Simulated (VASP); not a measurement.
# Where the states of PbO₂ lie

Plattnerite (PbO₂) in the tetragonal space group P4₂/mnm, a = 4.968 Å and c = 3.415 Å. Computed with r²SCAN+rVV10 in VASP (8 × 8 × 12 k-points). The cell was relaxed with r²SCAN+rVV10. Zero is the Fermi level.

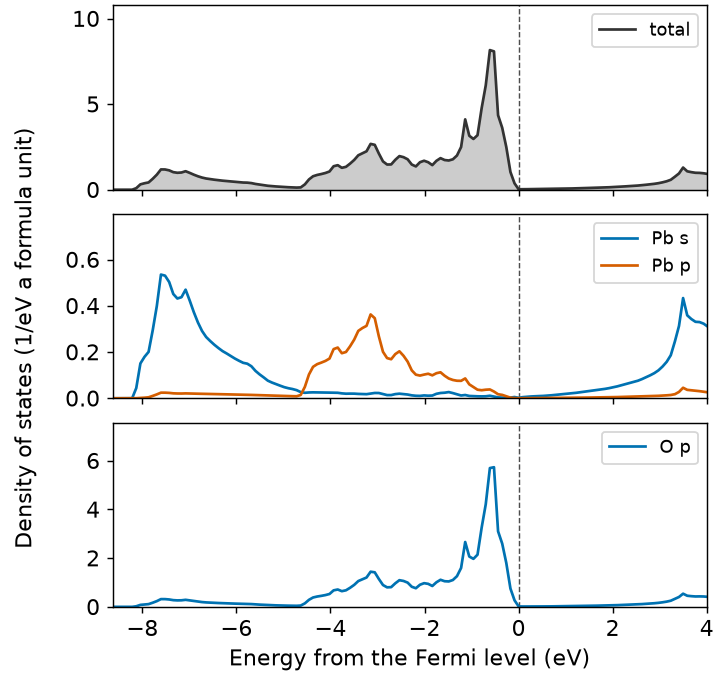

At the Fermi level there are 0.031 states per eV and formula unit; within 0.3 eV of it the states are mostly O p (about 70 %). That is little: over the 2 eV below, the mean is 3.0, so the Fermi level sits in a dip. From about −8.1 eV up to zero the filled states follow one another without a break and hold 12 electrons a formula unit; taken together they are mostly O p (about 55 %). The run's other 14 electrons a formula unit lie deeper. Shares are parts of the total, and like the curves by orbital they count only what lies inside spheres round the atoms. The run leaves out spin–orbit coupling, which for Pb splits and shifts bands noticeably.

Cost of the run (VASP, SCF and DOS, r2SCAN+rVV10, PbO2, 6 atoms, k-mesh 8×8×12, cutoff 520 eV): 4.6 min of wall time on 4 MPI ranks of Intel Xeon 6975P-C (Granite Rapids), shared host.
